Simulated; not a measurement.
# SnBi₂Te₄ monolayer: density of states by element and shell

SnBi₂Te₄ monolayer, with a = 4.439 Å in the plane. Computed with PBEsol (a plane-wave cutoff of 420 eV and 6 × 6 × 1 k-points). The curves are smoothed (Gaussian, σ = 0.19 eV). Zero is the top of the valence band.

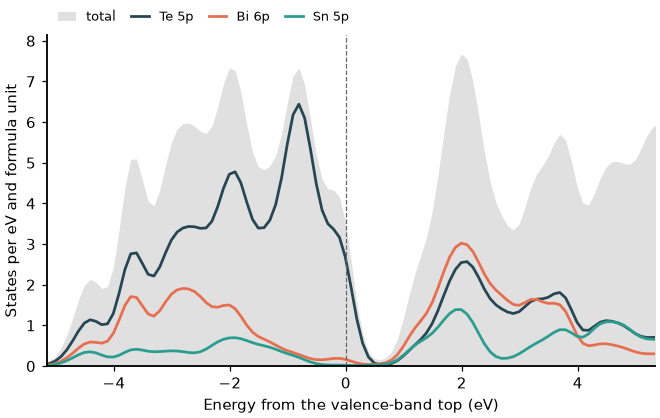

The uppermost 1 eV of the filled states is mainly Te 5p (84 %). Above the gap of 0.6 eV, the first 1.5 eV of empty states are a mix of Bi 6p (40 %), Te 5p (29 %) and Sn 5p (20 %). The tallest filled peak in the plot stands near −0.8 eV and is mainly Te 5p (89 %).

PBEsol as a rule gives too small a gap. Spin–orbit coupling is left out. It splits the 6p states of Bi by over 1 eV, which narrows such gaps, often by several tenths of an eV.

Measured cost: 27 s on 4 threads of Arm Neoverse V1, shared host (SCF, states at listed k-points, fields at the nuclei and DOS, PBEsol, SnBi2Te4, 7 atoms, k-mesh 6×6×1, cutoff 420 eV).
